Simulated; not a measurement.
# How the 6p states of Bi change at the (001) surface

A free-standing slab of Bi with (001) faces, 6 atomic layers thick. A PBEsol calculation by the program (a plane-wave cutoff of 420 eV and 12 × 12 × 1 k-points). Curves are smoothed (Gaussian, σ = 0.15 eV).

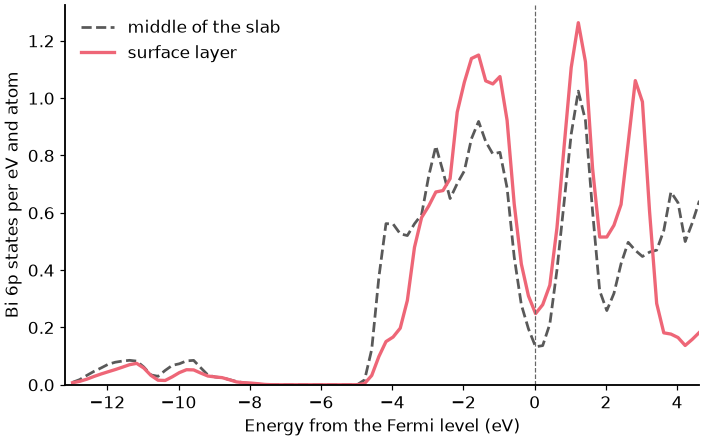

In the range drawn the filled Bi 6p states of a surface atom lie at −2.38 eV on average, those of an atom in the middle of the slab at −2.96 eV. At the Fermi level the surface atom has 0.26 Bi 6p states per eV, the inner one 0.14.

Spin–orbit coupling is left out. It splits the 6p states of Bi by over 1 eV, so the real states there look different. So thin a slab has no true bulk in its middle.

Run time: 18 s on 4 threads of AMD EPYC 7B13 (Zen 3), shared host (SCF, states at listed k-points, fields at the nuclei and DOS, PBEsol, Bi, 6 atoms, k-mesh 12×12×1, cutoff 420 eV).
